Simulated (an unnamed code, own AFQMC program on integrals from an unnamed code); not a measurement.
**GeO (triplet): AFQMC on the coupled-cluster ladder at distance Ge1–O2 = 2.083 Å, cc-pVDZ**

How near does AFQMC come to the top of the ladder for GeO (triplet)?

Method: cc-pVDZ, frozen cores; program: unnamed code, Gaussian basis, and an in-house AFQMC program on its integrals; all values are calculated.

Plan: PBE (unrestricted); r2SCAN (unrestricted); PBE0 (unrestricted); B3LYP (unrestricted); wB97M-V (unrestricted); B2PLYP (unrestricted); CCSD(T) on UHF; CCSDT(Q) on UHF; Phaseless AFQMC, CISD trial on UHF; Free-projection AFQMC, first-order trial on UHF.

13 further runs of the same task are left out: 1 for a known fault of the program, 4 that didn't finish, 8 set aside as unsound or not needed.

**1. The system**

The geometry derives from a PBE0/def2-TZVP stationary point (not a proven minimum). One bond is set to the value named and the two fragments are kept rigid. No spin-orbit coupling is included. The filled d shell of Ge may be among the frozen orbitals whatever the setting's name suggests; the logs give the count.

2 atoms, charge 0, spin multiplicity 3.

Atoms are counted from 1 here; the program's logs count them from 0.

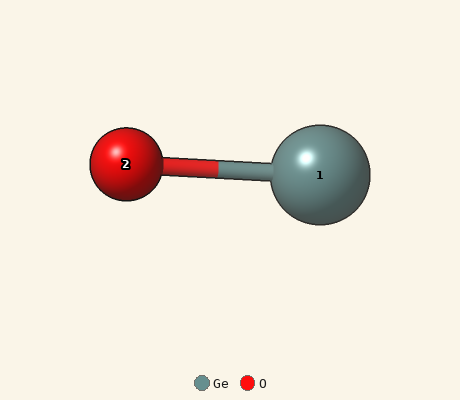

The structure; germanium teal, oxygen red; atoms are numbered from 1 in the order of the file.

**2. PBE (unrestricted)**

in.yaml

```yaml
crystal:
  periodic: [false, false, false]
  atoms:
    - {symbol: Ge, position_ang: [0.000000, 0.000000, 0.000000]}
    - {symbol: O, position_ang: [0.000000, 0.000000, 2.083000]}
basis:
  gaussian: {orbitals: cc-pVDZ}
magnetization: {spin_polarized: true, initial_magnetization: 2}
hamiltonian: {xc: {name: PBE}}
output: {orbitals: {seedname: orbitals}}
```

On the command line:

```console
$ dft run in.yaml --threads 1 --pin off --events-out ev --progress --plain --max-ram 1382MiB
```

Output:

```text
Functional definition: PBE
  name "PBE"
  cite "Perdew, Burke & Ernzerhof, Phys. Rev. Lett. 77, 3865 (1996) doi:10.1103/PhysRevLett.77.3865"
  parent pbe
  parameter kappa = 0.804
  parameter beta = 0.06672455060314922
  exchange = pbe_x(kappa = kappa, mu = beta*pi^2/3)
  correlation = pbe_c(beta = beta)
458 factors; integrals over basis functions are off by at most 6.6e-4 eV
mean field evaluation 1: about -58541.5405 eV, gradient 4.0e1 eV
mean field evaluation 2: about -58363.8164 eV, gradient 1.3e2 eV
mean field evaluation 4: about -58550.2169 eV, gradient 2.4e0 eV
mean field evaluation 8: about -58550.2574 eV, gradient 8.2e-2 eV
mean field evaluation 16: about -58550.2574 eV, gradient 6.2e-6 eV
mean field evaluation 32: about -58549.3300 eV, gradient 1.6e-2 eV
mean field evaluation 64: about -58549.3799 eV, gradient 7.7e-1 eV
mean field -58550.25739717 eV, -2151.6822725562 hartree, gradient 5.9e-6 eV, S^2 2.007009; 12 other end points of the search recorded, 0 dependent functions left out
reference -58550.25742113 eV, -2151.6822734366 hartree; 21, 19 occupied and 20, 22 virtual orbitals, 458 factors
Total energy: -58550.25742113 eV, -2151.6822734366 hartree
```

It took 2 s on 1 thread of Intel Xeon 6975P-C (Granite Rapids), shared host.

From the report: ⟨S²⟩ of the determinant 2.007 (pure triplet: 2.00).

**3. r2SCAN (unrestricted)**

in.yaml: that of step 2 with these lines changed.

```diff
@@ -8,3 +8,2 @@
 magnetization: {spin_polarized: true, initial_magnetization: 2}
-hamiltonian: {xc: {name: PBE}}
-output: {orbitals: {seedname: orbitals}}
+hamiltonian: {xc: {name: r2SCAN}}
```

Launched as before.

Output:

```text
Functional definition: r2SCAN
  name "r2SCAN"
  cite "Furness, Kaplan, Ning, Perdew & Sun, J. Phys. Chem. Lett. 11, 8208 (2020) doi:10.1021/acs.jpclett.0c02405"
  cite "Furness, Kaplan, Ning, Perdew & Sun, J. Phys. Chem. Lett. 11, 9248 (2020) doi:10.1021/acs.jpclett.0c03077"
  parent r2scan
  parameter k0 = 0.174
  parameter k1 = 0.065
  parameter a1 = 4.9479
  exchange = r2scan_x(k0 = k0, k1 = k1, a1 = a1)
  correlation = r2scan_c
458 factors; integrals over basis functions are off by at most 6.6e-4 eV
mean field evaluation 1: about -58551.3333 eV, gradient 3.7e1 eV
mean field evaluation 2: about -58414.9665 eV, gradient 1.2e2 eV
mean field evaluation 4: about -58556.4930 eV, gradient 2.3e1 eV
mean field evaluation 8: about -58559.5197 eV, gradient 3.2e-1 eV
mean field evaluation 16: about -58559.5235 eV, gradient 3.9e-4 eV
mean field evaluation 32: about -58559.0707 eV, gradient 3.3e0 eV
mean field -58559.52345629 eV, -2152.0227939479 hartree, gradient 7.6e-6 eV, S^2 2.018543; 7 other end points of the search recorded, 0 dependent functions left out
reference -58559.52346428 eV, -2152.0227942415 hartree; 21, 19 occupied and 20, 22 virtual orbitals, 458 factors
Total energy: -58559.52346428 eV, -2152.0227942415 hartree
```

It took 3.6 s on 1 thread of Intel Xeon 6975P-C (Granite Rapids), shared host.

From the report: ⟨S²⟩ of the determinant 2.019 (pure triplet: 2.00).

**4. PBE0 (unrestricted)**

in.yaml: that of step 3 with these lines changed.

```diff
@@ -8,2 +8,3 @@
 magnetization: {spin_polarized: true, initial_magnetization: 2}
-hamiltonian: {xc: {name: r2SCAN}}
+hamiltonian: {xc: {name: PBE0}}
+output: {orbitals: {seedname: orbitals}}
```

Same command.

Output:

```text
Functional definition: PBE0
  name "PBE0"
  cite "Adamo & Barone, J. Chem. Phys. 110, 6158 (1999) doi:10.1063/1.478522"
  cite "Perdew, Burke & Ernzerhof, Phys. Rev. Lett. 77, 3865 (1996) doi:10.1103/PhysRevLett.77.3865"
  parent pbe
  parameter a = 0.25
  parameter kappa = 0.804
  parameter beta = 0.06672455060314922
  exchange = (1 - a)*pbe_x(kappa = kappa, mu = beta*pi^2/3) + a*exact_x
  correlation = pbe_c(beta = beta)
458 factors; integrals over basis functions are off by at most 6.6e-4 eV
mean field evaluation 1: about -58544.1883 eV, gradient 3.4e1 eV
mean field evaluation 2: about -58442.8424 eV, gradient 1.1e2 eV
mean field evaluation 4: about -58550.3820 eV, gradient 1.8e0 eV
mean field evaluation 8: about -58550.4223 eV, gradient 2.5e-1 eV
mean field evaluation 16: about -58550.4235 eV, gradient 6.4e-3 eV
mean field evaluation 32: about -58549.8910 eV, gradient 5.7e0 eV
mean field -58551.51132759 eV, -2151.7283536493 hartree, gradient 9.9e-6 eV, S^2 2.010264; 4 other end points of the search recorded, 0 dependent functions left out
reference -58551.51134562 eV, -2151.7283543117 hartree; 21, 19 occupied and 20, 22 virtual orbitals, 458 factors
Total energy: -58551.51134562 eV, -2151.7283543117 hartree
```

Run time: 1.8 s. Hardware: 1 thread of Intel Xeon 6975P-C (Granite Rapids), shared host.

From the report: ⟨S²⟩ of the determinant 2.010 (pure triplet: 2.00).

**5. B3LYP (unrestricted)**

in.yaml: that of step 4 with these lines changed.

```diff
@@ -8,3 +8,2 @@
 magnetization: {spin_polarized: true, initial_magnetization: 2}
-hamiltonian: {xc: {name: PBE0}}
-output: {orbitals: {seedname: orbitals}}
+hamiltonian: {xc: {name: B3LYP}}
```

Same command.

Output:

```text
Functional definition: B3LYP
  name "B3LYP"
  cite "Stephens, Devlin, Chabalowski & Frisch, J. Phys. Chem. 98, 11623 (1994) doi:10.1021/j100096a001"
  cite "Becke, Phys. Rev. A 38, 3098 (1988) doi:10.1103/PhysRevA.38.3098"
  cite "Lee, Yang & Parr, Phys. Rev. B 37, 785 (1988) doi:10.1103/PhysRevB.37.785"
  cite "Vosko, Wilk & Nusair, Can. J. Phys. 58, 1200 (1980) doi:10.1139/p80-159"
  parameter a0 = 0.2
  parameter ax = 0.72
  parameter ac = 0.81
  exchange = (1 - a0 - ax)*slater_x + ax*b88_x + a0*exact_x
  correlation = (1 - ac)*vwn_rpa_c + ac*lyp_c
458 factors; integrals over basis functions are off by at most 6.6e-4 eV
mean field evaluation 1: about -58554.3389 eV, gradient 3.6e1 eV
mean field evaluation 2: about -58425.6724 eV, gradient 1.1e2 eV
mean field evaluation 4: about -58560.8551 eV, gradient 6.4e0 eV
mean field evaluation 8: about -58561.1383 eV, gradient 2.8e-1 eV
mean field evaluation 16: about -58561.1391 eV, gradient 6.7e-3 eV
mean field evaluation 32: about -58562.1510 eV, gradient 8.2e-6 eV
mean field evaluation 64: about -58561.8090 eV, gradient 2.8e0 eV
mean field -58562.15095268 eV, -2152.1193526594 hartree, gradient 5.0e-6 eV, S^2 2.010604; 7 other end points of the search recorded, 0 dependent functions left out
reference -58562.15111025 eV, -2152.1193584500 hartree; 21, 19 occupied and 20, 22 virtual orbitals, 458 factors
Total energy: -58562.15111025 eV, -2152.1193584500 hartree
```

Wall time 2.4 s (1 thread of Intel Xeon 6975P-C (Granite Rapids), shared host).

From the report: ⟨S²⟩ of the determinant 2.011 (pure triplet: 2.00).

**6. wB97M-V (unrestricted)**

in.yaml: that of step 5 with these lines changed.

```diff
@@ -8,2 +8,3 @@
 magnetization: {spin_polarized: true, initial_magnetization: 2}
-hamiltonian: {xc: {name: B3LYP}}
+hamiltonian: {xc: {name: wB97M-V}}
+output: {orbitals: {seedname: orbitals}}
```

The command is unchanged.

Output:

```text
Functional definition: wB97M-V
  name "wB97M-V"
  cite "Mardirossian & Head-Gordon, J. Chem. Phys. 144, 214110 (2016) doi:10.1063/1.4952647"
  cite "Becke, J. Chem. Phys. 107, 8554 (1997) doi:10.1063/1.475007"
  cite "Vydrov & Van Voorhis, J. Chem. Phys. 133, 244103 (2010) doi:10.1063/1.3521275"
  # Of w^i u^j: cxij and so on, Table III.
  parameter omega = 0.3/bohr
  parameter cx = 0.15
  parameter cx01 = 1.007
  parameter cx10 = 0.259
  parameter css00 = 0.443
  parameter css04 = -1.437
  parameter css10 = -4.535
  parameter css20 = -3.390
  parameter css43 = 4.278
  parameter cos00 = 1.000
  parameter cos10 = 1.358
  parameter cos20 = 2.924
  parameter cos21 = -8.812
  parameter cos60 = -1.390
  parameter cos61 = 9.142
  parameter b = 6.0
  parameter c = 0.01
  gx(w, u) = 1 - cx + cx01*u + cx10*w
  gss(w, u) = css00 + css04*u^4 + css10*w + css20*w^2 + css43*w^4*u^3
  gos(w, u) = cos00 + cos10*w + (cos20 + cos21*u)*w^2 + (cos60 + cos61*u)*w^6
  exchange = spin_sum(e_x_unif_sr(omega)*gx(b97_w, b97_u_x)) + cx*exact_x_sr(omega) + exact_x_lr(omega)
  correlation = spin_sum(e_c_pw_mod_same_spin*gss(b97_w, b97_u_same))
      + integral(e_c_pw_mod_opposite_spin*gos(b97_w_opposite, b97_u_opposite)) + vv10(b, c)
458 factors; integrals over basis functions are off by at most 6.6e-4 eV
107 factors; integrals over basis functions are off by at most 9.0e-6 eV
mean field evaluation 1: about -58550.9250 eV, gradient 3.1e1 eV
mean field evaluation 2: about -58511.9570 eV, gradient 9.1e1 eV
mean field evaluation 4: about -58556.1503 eV, gradient 1.2e0 eV
mean field evaluation 8: about -58556.1854 eV, gradient 7.9e-2 eV
mean field evaluation 16: about -58556.1857 eV, gradient 1.1e-3 eV
mean field evaluation 32: about -58557.1986 eV, gradient 3.3e-5 eV
mean field -58557.19857926 eV, -2151.9373562931 hartree, gradient 5.5e-6 eV, S^2 2.011718; 4 other end points of the search recorded, 0 dependent functions left out
reference -58557.19860439 eV, -2151.9373572165 hartree; 21, 19 occupied and 20, 22 virtual orbitals, 458 factors
Total energy: -58557.19860439 eV, -2151.9373572165 hartree
```

Wall time 7 s (1 thread of Intel Xeon 6975P-C (Granite Rapids), shared host).

From the report: ⟨S²⟩ of the determinant 2.012 (pure triplet: 2.00).

**7. B2PLYP (unrestricted)**

in.yaml: that of step 6 with these lines changed.

```diff
@@ -8,3 +8,3 @@
 magnetization: {spin_polarized: true, initial_magnetization: 2}
-hamiltonian: {xc: {name: wB97M-V}}
-output: {orbitals: {seedname: orbitals}}
+hamiltonian: {xc: {name: B2PLYP}}
+correlation: {electrons: outside_noble_gas}
```

Launched as before.

Output:

```text
Functional definition: B2PLYP
  name "B2PLYP"
  cite "Grimme, J. Chem. Phys. 124, 034108 (2006) doi:10.1063/1.2148954"
  cite "Becke, Phys. Rev. A 38, 3098 (1988) doi:10.1103/PhysRevA.38.3098"
  cite "Lee, Yang & Parr, Phys. Rev. B 37, 785 (1988) doi:10.1103/PhysRevB.37.785"
  parameter a = 0.53
  parameter c = 0.27
  exchange = (1 - a)*b88_x + a*exact_x
  correlation = (1 - c)*lyp_c + c*(mp2_os + mp2_ss)
458 factors; integrals over basis functions are off by at most 6.6e-4 eV
mean field evaluation 1: about -58539.6146 eV, gradient 3.0e1 eV
mean field evaluation 2: about -58539.6357 eV, gradient 3.0e1 eV
mean field evaluation 4: about -58544.5949 eV, gradient 4.7e0 eV
mean field evaluation 8: about -58544.8539 eV, gradient 4.1e-1 eV
mean field evaluation 16: about -58544.8587 eV, gradient 1.1e-2 eV
mean field evaluation 32: about -58546.0274 eV, gradient 1.1e-1 eV
mean field evaluation 64: about -58546.0290 eV, gradient 1.0e-1 eV
mean field evaluation 96: about -58504.5900 eV, gradient 4.9e1 eV
mean field -58546.02913094 eV, -2151.5268866382 hartree, gradient 5.2e-6 eV, S^2 2.016898; 6 other end points of the search recorded, 0 dependent functions left out
15 core orbitals not correlated: weight in the atoms' cores, before any rotation towards them, 0.999 or more for the frozen orbitals, at most 0.001 for the correlated occupied ones
reference -58546.02923134 eV, -2151.5268903278 hartree; 6, 4 occupied and 20, 22 virtual orbitals, 458 factors
second order -6.95000141 eV of doubles, -0.00000000 eV of singles
Total energy: -58547.90573172 eV, -2151.5958504448 hartree
```

It took 3 s on 1 thread of Intel Xeon 6975P-C (Granite Rapids), shared host.

From the report: ⟨S²⟩ of the determinant 2.017 (pure triplet: 2.00).

**8. CCSD(T) on UHF**

in.yaml: that of step 7 with these lines changed.

```diff
@@ -8,3 +8,2 @@
 magnetization: {spin_polarized: true, initial_magnetization: 2}
-hamiltonian: {xc: {name: B2PLYP}}
-correlation: {electrons: outside_noble_gas}
+correlation: {method: ccsd_t, electrons: outside_noble_gas, hamiltonian_folder: ham}
```

Same command.

Output:

```text
Functional definition: HF
  name "HF"
  cite "Fock, Z. Phys. 61, 126 (1930) doi:10.1007/BF01340294"
  parent pbe
  exchange = exact_x
  correlation = 0
458 factors; integrals over basis functions are off by at most 6.6e-4 eV
mean field evaluation 1: about -58502.2018 eV, gradient 2.5e1 eV
mean field evaluation 2: about -58502.2168 eV, gradient 2.5e1 eV
mean field evaluation 4: about -58506.1526 eV, gradient 3.0e0 eV
mean field evaluation 8: about -58506.3459 eV, gradient 2.8e-1 eV
mean field evaluation 16: about -58506.3492 eV, gradient 1.9e-2 eV
mean field evaluation 32: about -58507.6781 eV, gradient 6.2e-3 eV
mean field evaluation 64: about -58506.3492 eV, gradient 2.0e-5 eV
mean field evaluation 96: about -58505.2486 eV, gradient 9.5e0 eV
mean field evaluation 128: about -58507.6781 eV, gradient 1.7e-5 eV
mean field evaluation 160: about -58507.5163 eV, gradient 1.6e0 eV
mean field evaluation 192: about -58507.5106 eV, gradient 4.7e-1 eV
mean field evaluation 224: about -58507.3458 eV, gradient 5.3e0 eV
mean field evaluation 256: about -58506.3203 eV, gradient 1.4e1 eV
mean field evaluation 288: about -58505.6943 eV, gradient 5.1e0 eV
mean field evaluation 320: about -58507.6592 eV, gradient 1.0e0 eV
mean field evaluation 352: about -58502.5946 eV, gradient 1.0e1 eV
mean field evaluation 384: about -58507.6781 eV, gradient 2.7e-2 eV
mean field evaluation 416: about -58507.4782 eV, gradient 1.9e-3 eV
mean field evaluation 448: about -58504.3632 eV, gradient 1.1e-1 eV
mean field evaluation 480: about -58504.3627 eV, gradient 6.0e-2 eV
mean field evaluation 512: about -58505.3472 eV, gradient 1.2e-1 eV
mean field evaluation 544: about -58506.1706 eV, gradient 7.6e-2 eV
mean field evaluation 576: about -58506.1871 eV, gradient 4.0e-1 eV
mean field evaluation 608: about -58506.1717 eV, gradient 9.6e-2 eV
mean field evaluation 640: about -58506.3492 eV, gradient 2.2e-2 eV
mean field evaluation 672: about -58506.3492 eV, gradient 4.4e-4 eV
mean field evaluation 704: about -58503.9226 eV, gradient 5.2e-1 eV
mean field evaluation 736: about -58504.2962 eV, gradient 7.4e-1 eV
mean field evaluation 768: about -58504.3648 eV, gradient 9.7e-2 eV
mean field evaluation 800: about -58504.3730 eV, gradient 2.3e-1 eV
mean field evaluation 832: about -58503.2611 eV, gradient 2.1e-3 eV
mean field evaluation 864: about -58503.4124 eV, gradient 1.4e1 eV
mean field evaluation 896: about -58507.6432 eV, gradient 1.5e0 eV
mean field evaluation 928: about -58507.4782 eV, gradient 1.6e-3 eV
mean field evaluation 960: about -58505.3477 eV, gradient 6.6e-2 eV
mean field evaluation 992: about -58506.1911 eV, gradient 2.5e0 eV
mean field evaluation 1024: about -58505.7375 eV, gradient 2.2e-1 eV
mean field evaluation 1056: about -58505.7293 eV, gradient 8.7e-1 eV
mean field evaluation 1088: about -58505.6940 eV, gradient 1.1e0 eV
mean field evaluation 1120: about -58505.7276 eV, gradient 1.9e-1 eV
mean field evaluation 1152: about -58501.3246 eV, gradient 2.2e1 eV
mean field evaluation 1184: about -58505.3243 eV, gradient 3.0e-1 eV
mean field -58507.67810924 eV, -2150.1175125859 hartree, gradient 1.2e-6 eV, S^2 2.042338; 19 other end points of the search recorded, 0 dependent functions left out
determinant -58507.67810924 eV, -2150.1175125859 hartree, with singles and doubles -58513.75245281 eV, -2150.3407405947 hartree
determinant -58507.47815173 eV, -2150.1101642830 hartree, with singles and doubles -58513.50840487 eV, -2150.3317719985 hartree
determinant -58506.34920124 eV, -2150.0686761176 hartree, with singles and doubles -58512.64565344 eV, -2150.3000664684 hartree
determinant -58505.34791972 eV, -2150.0318797007 hartree, with singles and doubles -58510.49924781 eV, -2150.2211875161 hartree
determinant -58504.72284496 eV, -2150.0089086267 hartree, with singles and doubles -58509.98930789 eV, -2150.2024475699 hartree
determinant -58504.56130075 eV, -2150.0029719866 hartree, with singles and doubles -58510.83414460 eV, -2150.2334947461 hartree
determinant -58507.67810924 eV, -2150.1175125859 hartree, with singles and doubles -58513.76206633 eV, -2150.3410938852 hartree
determinant -58507.47815173 eV, -2150.1101642830 hartree, with singles and doubles -58513.51256065 eV, -2150.3319247204 hartree
15 core orbitals not correlated: weight in the atoms' cores, before any rotation towards them, 0.999 or more for the frozen orbitals, at most 0.001 for the correlated occupied ones
reference -58507.67810924 eV, -2150.1175125859 hartree; 6, 4 occupied and 20, 22 virtual orbitals, 458 factors
second order -5.36179331 eV of doubles, -0.00000000 eV of singles
cycle   1  -6.08395573 eV  change    1.4e-6 eV  update   1.8e-6
perturbative correction -0.20087403 eV, -0.0073819844 hartree
Total energy: -58513.96293899 eV, -2150.3484758195 hartree
```

Run time: 9.5 s. Hardware: 1 thread of Intel Xeon 6975P-C (Granite Rapids), shared host.

From the report: ⟨S²⟩ of the determinant 2.042 (pure triplet: 2.00); correlation -6.2848 eV; T1 0.035; largest double amplitude 0.08.

This run also writes the integrals to the folder ham.

(Continued in part 2 of 2.)
